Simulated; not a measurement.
Geometry relaxation, with input and output: SrEuS$_{2}$ (part 1 of 2)

The run: geometry relaxation of SrEuS$_{2}$ (R-3m, 4 atoms in the cell). Method and program: DFT PBEsol+U, scalar-relativistic, plane waves, PAW, Ueff = 6 eV on Eu f, spin-polarised.

The structure derives from a Materials Project entry.

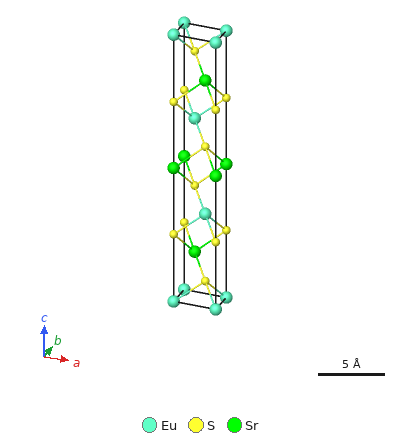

Figure 1. The starting structure (ball-and-stick view of the cell 3 times as large as that of the calculation, set on its symmetry axes, seen slightly off an axis). An atom can appear more than once, as a periodic image.

### Input file
```yaml
crystal:
  lattice:
    - [2.11951028, 1.22369983, 6.92973565]
    - [-2.11951028, 1.22369983, 6.92973565]
    - [0.0, -2.44739966, 6.92973565]
  atoms:
    - { symbol: Eu, position: [0.0, 0.0, 0.0], spin: 7.54 }
    - { symbol: S, position: [0.74804566, 0.74804566, 0.74804566] }
    - { symbol: S, position: [0.25195434, 0.25195434, 0.25195434] }
    - { symbol: Sr, position: [0.5, 0.5, 0.5] }
basis:
  ecutwfc: 420
kpoints:
  mp_grid: { grid: [9, 9, 9] }
hamiltonian:
  xc: pbesol
  hubbard: { sites: [{ species: Eu, l: f, u_eff: 6.0 }] }
scf:
  occupations: { method: gaussian, width: 0.02 }
  lower_state_search: "off"
output:
  forces: true
  stress: true
  eigenvalues: true
  populations: true
  hubbard: { sites: [{ species: Eu, l: f }] }
magnetization:
  spin_polarized: true
relax:
  adjacent_minimum: "off"
  f_tol: 0.005
  max_steps: 80
  cell: { stress_tol: 0.05 }
```

Launch command:
```bash
dft run input.yaml --threads 8 --pin off --max-ram 14336MiB --backend cpu --events-out ev --progress --plain --runs-dir out
```

### Log
```
basis.fft_grid_basis auto: the FFT boxes are laid along the combinations [[1, 0, -1], [0, 1, -1], [0, 0, 1]] of the cell's own vectors, 4.239, 4.239 and 7.349 Å long. The dense box has 30×30×50 points. Along the cell's own vectors, as sized, it would have 50×50×50, 2.78 times as many. Of the 12 symmetry operations that the crystal satisfies within crystal.symmetry.tolerance (time reversal apart; of a slab, those that keep its plane) the dense box along the cell's own vectors carries 12, and the one as laid loses 8 of those. basis.fft_grid_basis: typed keeps the cell's own vectors: state it where this run's energies or levels are differenced outside the engine with another run's, or held beside a run that keeps those vectors.
Eu: projections on atomic orbitals take those of the free atom [Kr 4d10] 4f7 5s2 5p6 5d0 6s2, of charge +0.00 (hamiltonian.pseudopotentials.projection_atoms); the dataset's partial waves leave at most 1.0e-3 of an orbital's norm unspanned inside its sphere
S: projections on atomic orbitals take those of the free atom [Ne] 3s2 3p4, of charge +0.00 (hamiltonian.pseudopotentials.projection_atoms); the dataset's partial waves leave at most 1.6e-7 of an orbital's norm unspanned inside its sphere
Sr: projections on atomic orbitals take those of the free atom [Ar 3d10] 4s2 4p6 5s2, of charge +0.00 (hamiltonian.pseudopotentials.projection_atoms); the dataset's partial waves leave at most 2.8e-6 of an orbital's norm unspanned inside its sphere
Engine: dft, aarch64-unknown-linux-gnu
Pseudopotentials: kind: paw
Pseudopotential: Eu, paw, valence charge 17, recommended cutoff 420 eV (normal), Eu.paw
Pseudopotential: S, paw, valence charge 6, recommended cutoff 420 eV (normal), S.paw
Pseudopotential: Sr, paw, valence charge 10, recommended cutoff 420 eV (normal), Sr.paw
Functional definition: PBEsol
  exchange = pbesol_x
  correlation = pbesol_c
Crystal: 4 atoms, lattice volume = 107.840 Å³
Basis set: ecut = 420 eV, 2123 PW (Γ), FFT grids on a1−a3, a2−a3, a3, exchange–correlation on 60×60×100 points (8 copies of the dense FFT grid, shifted against one another)
Bands: 28, of which v1, the nominal top of the filled ones, is band 20 counted from 1 (19 counted from 0)
Symmetry: 12 space group operations
Space group: R-3m (ITA 166), of the structure as read, at distance tolerance 4.8e-5 Å
Magnetic group: BNS 166.97 (UNI 1327), of the structure as read, at distance tolerance 4.8e-5 Å
k-points: 85 of 729
Non-local potential: Eu, projectors of the file, l = 0: 3, l = 1: 2, l = 2: 2, l = 3: 3
Non-local potential: S, projectors of the file, l = 0: 2, l = 1: 2, l = 2: 2
Non-local potential: Sr, projectors of the file, l = 0: 3, l = 1: 2, l = 2: 2
PAW form: soft (Blöchl's): semilocal exchange-correlation on the pseudo side does not see the compensation charge
PAW frozen core: Eu, regenerated for the run's functional, and the local potential with it (the file was generated under x = pbe(κ = 0.804, μ = 0.2195149727645171), c = pbe(β = 0.06672455060314922))
PAW frozen core: S, regenerated for the run's functional, and the local potential with it (the file was generated under x = pbe(κ = 0.804, μ = 0.2195149727645171), c = pbe(β = 0.06672455060314922))
PAW frozen core: Sr, regenerated for the run's functional, and the local potential with it (the file was generated under x = pbe(κ = 0.804, μ = 0.2195149727645171), c = pbe(β = 0.06672455060314922))
PAW one-centre angular grid: Eu, 590 points (default); XC on 64 Gauss nodes
PAW one-centre angular grid: S, 110 points (default); XC on 64 Gauss nodes
PAW one-centre angular grid: Sr, 110 points (default); XC on 64 Gauss nodes
Initial density: superposition of atomic densities (chi_scale 0.1, normalization cell, long waves kept (reshape's long-wave potential 0.13 eV rms))
Starting moments: Σ|m| = 7.54 μB on 1 of 4 sites
Initial wavefunctions: pseudopotential atomic-orbital guess
Functional: x = pbesol(κ = 0.804, μ = 0.12345679012345678), c = pbesol(β = 0.046)
SCF iter   1: F=—  HF=-13933.829616 eV  |F-HF|=—  |Δ(HF+E_count)|=         —  Δρ=1.87e-1 (↑1.87e-1 ↓1.42e-1)  dr2=5.11e0  dr2_m=2.64e1  M=7.000 μB ∫|m|=7.374 μB  β_m=1.00  ethr=3.10e-3  ⟨swp⟩=10.3  Hψ=31436  notcnv=0
preconditioner: auto → Resta (q_TF=auto, 2.303 Å⁻¹)  ε∞=3.5  [insulator: Δε(μ)=1.454 eV  Ē_g=13.439 eV  σ=0.020 eV  W_gap=1.00  n_scr=28 (ndim 8)  ℏωp=21.2 eV  f_vac=0.000  D(μ)=0.00/eV (n_scr^D=0)  ε∞_Penn≈3.5]
spin=Collinear: Resta preconditioning applied to the charge; magnetization (m = ρ↑ − ρ↓) channel mixes plain (no charge-response kernel on spin).
SCF iter   2: F=—  HF=-13927.391312 eV  |F-HF|=—  |Δ(HF+E_count)|=    6.44e0  Δρ=3.22e-2 (↑3.22e-2 ↓1.62e-2)  dr2=1.61e0  dr2_m=4.45e-1  M=7.000 μB ∫|m|=7.213 μB  β_m=1.00  ethr=3.10e-3  ⟨swp⟩=3.8  Hψ=13537  notcnv=0  defer=272
SCF iter   3: F=—  HF=-13929.487316 eV  |F-HF|=—  |Δ(HF+E_count)|=    2.10e0  Δρ=6.41e-3 (↑6.41e-3 ↓5.05e-3)  dr2=1.79e-1  dr2_m=4.49e-3  M=7.000 μB ∫|m|=7.181 μB  β_m=1.00  ethr=3.10e-3  ⟨swp⟩=4.5  Hψ=11380  notcnv=0  defer=271
SCF iter   4: F=—  HF=-13932.214421 eV  |F-HF|=—  |Δ(HF+E_count)|=    2.73e0  Δρ=4.07e-3 (↑3.13e-3 ↓4.07e-3)  dr2=6.02e-2  dr2_m=3.50e-3  M=7.000 μB ∫|m|=7.180 μB  β_m=1.00  ethr=4.60e-4  ⟨swp⟩=4.2  Hψ=11413  notcnv=0  defer=249
SCF iter   5: F=—  HF=-13933.792408 eV  |F-HF|=—  |Δ(HF+E_count)|=    1.58e0  Δρ=3.41e-3 (↑3.41e-3 ↓1.91e-3)  dr2=4.84e-3  dr2_m=6.16e-3  M=7.000 μB ∫|m|=7.170 μB  β_m=0.30  ethr=1.54e-4  ⟨swp⟩=3.6  Hψ=11008  notcnv=0  defer=247
SCF iter   6: F=—  HF=-13934.366451 eV  |F-HF|=—  |Δ(HF+E_count)|=   5.74e-1  Δρ=2.43e-3 (↑1.64e-3 ↓2.43e-3)  dr2=1.75e-3  dr2_m=3.72e-3  M=7.000 μB ∫|m|=7.169 μB  β_m=0.30  ethr=1.24e-5  ⟨swp⟩=2.7  Hψ=9798  notcnv=0  defer=246
SCF iter   7: F=—  HF=-13934.663685 eV  |F-HF|=—  |Δ(HF+E_count)|=   2.97e-1  Δρ=2.95e-3 (↑2.95e-3 ↓1.85e-3)  dr2=1.58e-3  dr2_m=5.60e-3  M=7.000 μB ∫|m|=7.165 μB  β_m=0.30  ethr=4.48e-6  ⟨swp⟩=3.1  Hψ=10015  notcnv=0  defer=245
Mixer restart at iter 7: flushing history
spin-set hold released at iteration 7 (site moments contracting): the magnetisation degrees of freedom join the quasi-Newton model from the next iteration; the mixer history was flushed
SCF iter   8: F=—  HF=-13934.793513 eV  |F-HF|=—  |Δ(HF+E_count)|=   1.30e-1  Δρ=1.77e-3 (↑1.71e-3 ↓1.77e-3)  dr2=3.60e-5  dr2_m=2.98e-3  M=7.000 μB ∫|m|=7.165 μB  β_m=0.65  ethr=4.05e-6  ⟨swp⟩=2.2  Hψ=9415  notcnv=0  defer=245
SCF iter   9: F=—  HF=-13934.924962 eV  |F-HF|=—  |Δ(HF+E_count)|=   1.31e-1  Δρ=2.91e-3 (↑2.91e-3 ↓2.90e-4)  dr2=6.55e-3  dr2_m=2.48e-3  M=7.000 μB ∫|m|=7.159 μB  β_m=0.51  ethr=9.24e-8  ⟨swp⟩=4.4  Hψ=16225  notcnv=0  defer=245
SCF iter  10: F=—  HF=-13934.921678 eV  |F-HF|=—  |Δ(HF+E_count)|=   3.28e-3  Δρ=5.81e-4 (↑5.81e-4 ↓4.44e-4)  dr2=1.89e-5  dr2_m=2.59e-4  M=7.000 μB ∫|m|=7.163 μB  β_m=0.75  ethr=9.24e-8  ⟨swp⟩=3.6  Hψ=13794  notcnv=0  defer=245
SCF iter  11: F=—  HF=-13934.921838 eV  |F-HF|=—  |Δ(HF+E_count)|=   1.60e-4  Δρ=1.56e-4 (↑1.56e-4 ↓9.37e-5)  dr2=4.67e-6  dr2_m=1.52e-5  M=7.000 μB ∫|m|=7.163 μB  β_m=0.88  ethr=4.85e-8  ⟨swp⟩=2.0  Hψ=8118  notcnv=0  defer=245
iter 12 did not close the SCF: its close was put off until two iterations running show no level that it waits for move by more than its bar (scf_convergence_deferred on its scf_iter line)
SCF iter  12: F=-13934.921842 eV  HF=-13934.921842 eV  |F-HF|=1.22e-9  |Δ(HF+E_count)|=   3.73e-6  Δρ=3.72e-6 (↑2.91e-6 ↓3.72e-6)  dr2=2.50e-8  dr2_m=5.66e-9  M=7.000 μB ∫|m|=7.164 μB  β_m=0.94  ethr=2.56e-10  ⟨swp⟩=16.2  Hψ=35378  notcnv=0
iter 13 did not close the SCF: its close was put off until two iterations running show no level that it waits for move by more than its bar (scf_convergence_deferred on its scf_iter line)
SCF iter  13: F=-13934.921842 eV  HF=-13934.921842 eV  |F-HF|=2.36e-9  |Δ(HF+E_count)|=   1.24e-8  Δρ=1.27e-6 (↑6.03e-7 ↓1.27e-6)  dr2=4.75e-9  dr2_m=3.22e-10  M=7.000 μB ∫|m|=7.164 μB  β_m=0.91  ethr=6.40e-11  ⟨swp⟩=2.6  Hψ=14650  notcnv=0
SCF iter  14: F=-13934.921842 eV  HF=-13934.921842 eV  |F-HF|=9.09e-11  |Δ(HF+E_count)|=  9.82e-11  Δρ=3.62e-7 (↑3.62e-7 ↓1.51e-7)  dr2=1.74e-10  dr2_m=2.53e-11  M=7.000 μB ∫|m|=7.164 μB  ethr=1.22e-11  ⟨swp⟩=1.7  Hψ=12486  notcnv=0
SCF 1 converged in 14 iterations: F = -13934.921842 eV  dr2 = 1.74e-10
  greatest PAW one-centre occupation: 1.000 electrons in one spin orbital (limit 2), on the Eu atom at site 0 (counted from 0), in its partial waves of l = 0
relax step   1: F+E_penalty+E_count = -13934.92184186 eV  Δ(F+E_penalty+E_count) = +0.000e0 eV  max|allowed force component| = 1.000e-1 eV/Å  Δτ_max = 0.0000 Å  P = -1.869 GPa  Ω = 107.840 Å³  (14 SCF iters, dr2 threshold 1.00e-7 eV, accepted)
Crystal: 4 atoms, lattice volume = 101.981 Å³
Basis set: ecut = 420 eV, 1973 PW (Γ), FFT grids on a1−a3, a2−a3, a3, exchange–correlation on 60×60×100 points (8 copies of the dense FFT grid, shifted against one another)
Initial density: handed on by an earlier stage of this run
Starting moments: Σ|m| = 7.54 μB on 1 of 4 sites; this step starts from the density that it was given
Initial wavefunctions: those handed on with the density
iter 1 solved again at ethr=5.32e-5 eV; its pass at ethr=3.10e-3 eV (dr2=2.07e-2 eV) is discarded
SCF iter   1: F=—  HF=-13934.927153 eV  |F-HF|=—  |Δ(HF+E_count)|=         —  Δρ=6.44e-3 (↑6.44e-3 ↓5.36e-3)  dr2=2.14e-2  dr2_m=3.17e-2  M=7.000 μB ∫|m|=7.175 μB  β_m=0.30  ethr=5.32e-5  ⟨swp⟩=2.6  Hψ=33437  notcnv=0
preconditioner: auto → Resta (q_TF=auto, 2.324 Å⁻¹)  ε∞=3.7  [insulator: Δε(μ)=1.053 eV  Ē_g=13.281 eV  σ=0.020 eV  W_gap=1.00  n_scr=22 (ndim 8)  ℏωp=21.8 eV  f_vac=0.000  D(μ)=0.00/eV (n_scr^D=0)  ε∞_Penn≈3.7]
spin=Collinear: Resta preconditioning applied to the charge; magnetization (m = ρ↑ − ρ↓) channel mixes plain (no charge-response kernel on spin).
SCF iter   2: F=—  HF=-13934.931970 eV  |F-HF|=—  |Δ(HF+E_count)|=   4.82e-3  Δρ=4.56e-3 (↑4.56e-3 ↓3.96e-3)  dr2=8.42e-3  dr2_m=1.65e-2  M=7.000 μB ∫|m|=7.173 μB  β_m=0.65  ethr=5.32e-5  ⟨swp⟩=3.1  Hψ=7054  notcnv=0
SCF iter   3: F=—  HF=-13934.939640 eV  |F-HF|=—  |Δ(HF+E_count)|=   7.67e-3  Δρ=4.90e-4 (↑4.90e-4 ↓4.26e-4)  dr2=1.46e-4  dr2_m=1.72e-4  M=7.000 μB ∫|m|=7.169 μB  β_m=0.74  ethr=2.16e-5  ⟨swp⟩=3.8  Hψ=11341  notcnv=0  defer=1
SCF iter   4: F=—  HF=-13934.939787 eV  |F-HF|=—  |Δ(HF+E_count)|=   1.47e-4  Δρ=3.09e-4 (↑3.09e-4 ↓7.86e-5)  dr2=1.15e-4  dr2_m=1.83e-5  M=7.000 μB ∫|m|=7.167 μB  β_m=0.61  ethr=3.75e-7  ⟨swp⟩=2.3  Hψ=9176  notcnv=0
SCF iter   5: F=—  HF=-13934.939750 eV  |F-HF|=—  |Δ(HF+E_count)|=   3.69e-5  Δρ=4.52e-5 (↑4.52e-5 ↓4.50e-5)  dr2=8.67e-6  dr2_m=2.21e-7  M=7.000 μB ∫|m|=7.167 μB  β_m=0.75  ethr=2.96e-7  ⟨swp⟩=2.2  Hψ=9099  notcnv=0
SCF iter   6: F=—  HF=-13934.939753 eV  |F-HF|=—  |Δ(HF+E_count)|=   3.86e-6  Δρ=1.35e-5 (↑1.27e-5 ↓1.35e-5)  dr2=7.84e-7  dr2_m=2.11e-8  M=7.000 μB ∫|m|=7.167 μB  β_m=0.83  ethr=2.22e-8  ⟨swp⟩=2.7  Hψ=7708  notcnv=0
SCF iter   7: F=-13934.939754 eV  HF=-13934.939754 eV  |F-HF|=3.21e-8  |Δ(HF+E_count)|=   4.57e-7  Δρ=4.24e-6 (↑4.24e-6 ↓4.15e-6)  dr2=1.09e-7  dr2_m=1.89e-9  M=7.000 μB ∫|m|=7.167 μB  ethr=1.03e-9  ⟨swp⟩=7.3  Hψ=22133  notcnv=0
SCF 2 converged in 7 iterations: F = -13934.939754 eV  dr2 = 1.09e-7
  greatest PAW one-centre occupation: 1.001 electrons in one spin orbital (limit 2), on the Eu atom at site 0 (counted from 0), in its partial waves of l = 0
relax step   2: F+E_penalty+E_count = -13934.93975396 eV  Δ(F+E_penalty+E_count) = -1.791e-2 eV  max|allowed force component| = 1.339e-1 eV/Å  Δτ_max = 0.0324 Å  P = +1.076 GPa  Ω = 101.981 Å³  energy of the carried Pulay correction = +1.403e-3 eV  (7 SCF iters, dr2 threshold 4.00e-7 eV, accepted)
Crystal: 4 atoms, lattice volume = 103.948 Å³
iter 1 solved again at ethr=1.40e-5 eV; its pass at ethr=3.10e-3 eV (dr2=5.47e-3 eV) is discarded
SCF iter   1: F=—  HF=-13934.947005 eV  |F-HF|=—  |Δ(HF+E_count)|=         —  Δρ=2.29e-3 (↑2.29e-3 ↓1.88e-3)  dr2=5.35e-3  dr2_m=3.97e-3  M=7.000 μB ∫|m|=7.163 μB  β_m=0.30  ethr=1.40e-5  ⟨swp⟩=2.5  Hψ=32632  notcnv=0
preconditioner: auto → Resta (q_TF=auto, 2.317 Å⁻¹)  ε∞=3.7  [insulator: Δε(μ)=1.121 eV  Ē_g=13.211 eV  σ=0.020 eV  W_gap=1.00  n_scr=28 (ndim 8)  ℏωp=21.5 eV  f_vac=0.000  D(μ)=0.00/eV (n_scr^D=0)  ε∞_Penn≈3.7]
spin=Collinear: Resta preconditioning applied to the charge; magnetization (m = ρ↑ − ρ↓) channel mixes plain (no charge-response kernel on spin).
SCF iter   2: F=—  HF=-13934.947150 eV  |F-HF|=—  |Δ(HF+E_count)|=   1.45e-4  Δρ=1.63e-3 (↑1.63e-3 ↓1.39e-3)  dr2=2.06e-3  dr2_m=2.09e-3  M=7.000 μB ∫|m|=7.163 μB  β_m=0.63  ethr=1.37e-5  ⟨swp⟩=1.7  Hψ=5016  notcnv=0
SCF iter   3: F=—  HF=-13934.947804 eV  |F-HF|=—  |Δ(HF+E_count)|=   6.54e-4  Δρ=1.99e-4 (↑1.99e-4 ↓1.90e-4)  dr2=2.59e-5  dr2_m=3.11e-5  M=7.000 μB ∫|m|=7.164 μB  β_m=0.76  ethr=5.28e-6  ⟨swp⟩=3.1  Hψ=10243  notcnv=0
SCF iter   4: F=—  HF=-13934.947828 eV  |F-HF|=—  |Δ(HF+E_count)|=   2.43e-5  Δρ=8.72e-5 (↑8.72e-5 ↓2.41e-5)  dr2=9.14e-6  dr2_m=1.53e-6  M=7.000 μB ∫|m|=7.165 μB  β_m=0.65  ethr=6.64e-8  ⟨swp⟩=2.0  Hψ=8466  notcnv=0
SCF iter   5: F=—  HF=-13934.947825 eV  |F-HF|=—  |Δ(HF+E_count)|=   2.42e-6  Δρ=2.05e-5 (↑2.05e-5 ↓1.56e-5)  dr2=1.30e-6  dr2_m=6.32e-8  M=7.000 μB ∫|m|=7.165 μB  β_m=0.71  ethr=2.34e-8  ⟨swp⟩=2.0  Hψ=7961  notcnv=0
SCF iter   6: F=-13934.947826 eV  HF=-13934.947826 eV  |F-HF|=7.27e-8  |Δ(HF+E_count)|=   3.15e-7  Δρ=5.42e-6 (↑5.38e-6 ↓5.42e-6)  dr2=1.52e-7  dr2_m=9.38e-10  M=7.000 μB ∫|m|=7.165 μB  ethr=1.03e-9  ⟨swp⟩=7.3  Hψ=22569  notcnv=0
SCF 3 converged in 6 iterations: F = -13934.947826 eV  dr2 = 1.52e-7
relax step   3: F+E_penalty+E_count = -13934.94782586 eV  Δ(F+E_penalty+E_count) = -8.072e-3 eV  max|allowed force component| = 3.082e-2 eV/Å  Δτ_max = 0.0223 Å  P = -0.022 GPa  Ω = 103.948 Å³  energy of the carried Pulay correction = +9.170e-4 eV  (6 SCF iters, dr2 threshold 4.00e-7 eV, accepted)
Crystal: 4 atoms, lattice volume = 103.986 Å³
iter 1 solved again at ethr=3.88e-7 eV; its pass at ethr=3.10e-3 eV (dr2=1.51e-4 eV) is discarded
SCF iter   1: F=—  HF=-13934.947963 eV  |F-HF|=—  |Δ(HF+E_count)|=         —  Δρ=8.78e-5 (↑8.78e-5 ↓8.46e-5)  dr2=1.52e-4  dr2_m=1.02e-6  M=7.000 μB ∫|m|=7.165 μB  β_m=0.30  ethr=3.88e-7  ⟨swp⟩=3.0  Hψ=30095  notcnv=0
preconditioner: auto → Resta (q_TF=auto, 2.317 Å⁻¹)  ε∞=3.7  [insulator: Δε(μ)=1.121 eV  Ē_g=13.214 eV  σ=0.020 eV  W_gap=1.00  n_scr=28 (ndim 8)  ℏωp=21.5 eV  f_vac=0.000  D(μ)=0.00/eV (n_scr^D=0)  ε∞_Penn≈3.7]
spin=Collinear: Resta preconditioning applied to the charge; magnetization (m = ρ↑ − ρ↓) channel mixes plain (no charge-response kernel on spin).
SCF iter   2: F=—  HF=-13934.947940 eV  |F-HF|=—  |Δ(HF+E_count)|=   2.29e-5  Δρ=6.02e-5 (↑6.02e-5 ↓5.77e-5)  dr2=5.54e-5  dr2_m=5.42e-7  M=7.000 μB ∫|m|=7.165 μB  β_m=0.53  ethr=3.88e-7  ⟨swp⟩=1.0  Hψ=4763  notcnv=0
SCF iter   3: F=—  HF=-13934.947928 eV  |F-HF|=—  |Δ(HF+E_count)|=   1.27e-5  Δρ=1.42e-5 (↑1.42e-5 ↓1.39e-5)  dr2=1.01e-6  dr2_m=2.89e-8  M=7.000 μB ∫|m|=7.165 μB  β_m=0.68  ethr=1.42e-7  ⟨swp⟩=1.8  Hψ=5580  notcnv=0
SCF iter   4: F=-13934.947928 eV  HF=-13934.947928 eV  |F-HF|=1.87e-8  |Δ(HF+E_count)|=   1.21e-7  Δρ=3.15e-6 (↑3.04e-6 ↓3.15e-6)  dr2=4.71e-8  dr2_m=3.94e-10  M=7.000 μB ∫|m|=7.166 μB  ethr=1.52e-10  ⟨swp⟩=6.7  Hψ=27436  notcnv=0
SCF 4 converged in 4 iterations: F = -13934.947928 eV  dr2 = 4.71e-8
relax step   4: F+E_penalty+E_count = -13934.94792766 eV  Δ(F+E_penalty+E_count) = -1.018e-4 eV  max|allowed force component| = 1.040e-2 eV/Å  Δτ_max = 0.0059 Å  P = -0.040 GPa  Ω = 103.986 Å³  energy of the carried Pulay correction = +9.077e-4 eV  (4 SCF iters, dr2 threshold 5.94e-8 eV, accepted)
Crystal: 4 atoms, lattice volume = 103.909 Å³
iter 1 solved again at ethr=1.87e-8 eV; its pass at ethr=3.10e-3 eV (dr2=7.29e-6 eV) is discarded
```

Cost: the PBEsol+U cell relaxation behind this (4 atoms in its input) needed 32 s of wall time on 8 threads of Arm Neoverse V1, with a peak memory of 0.89 GiB. The host was shared with other jobs. The program was a development build.
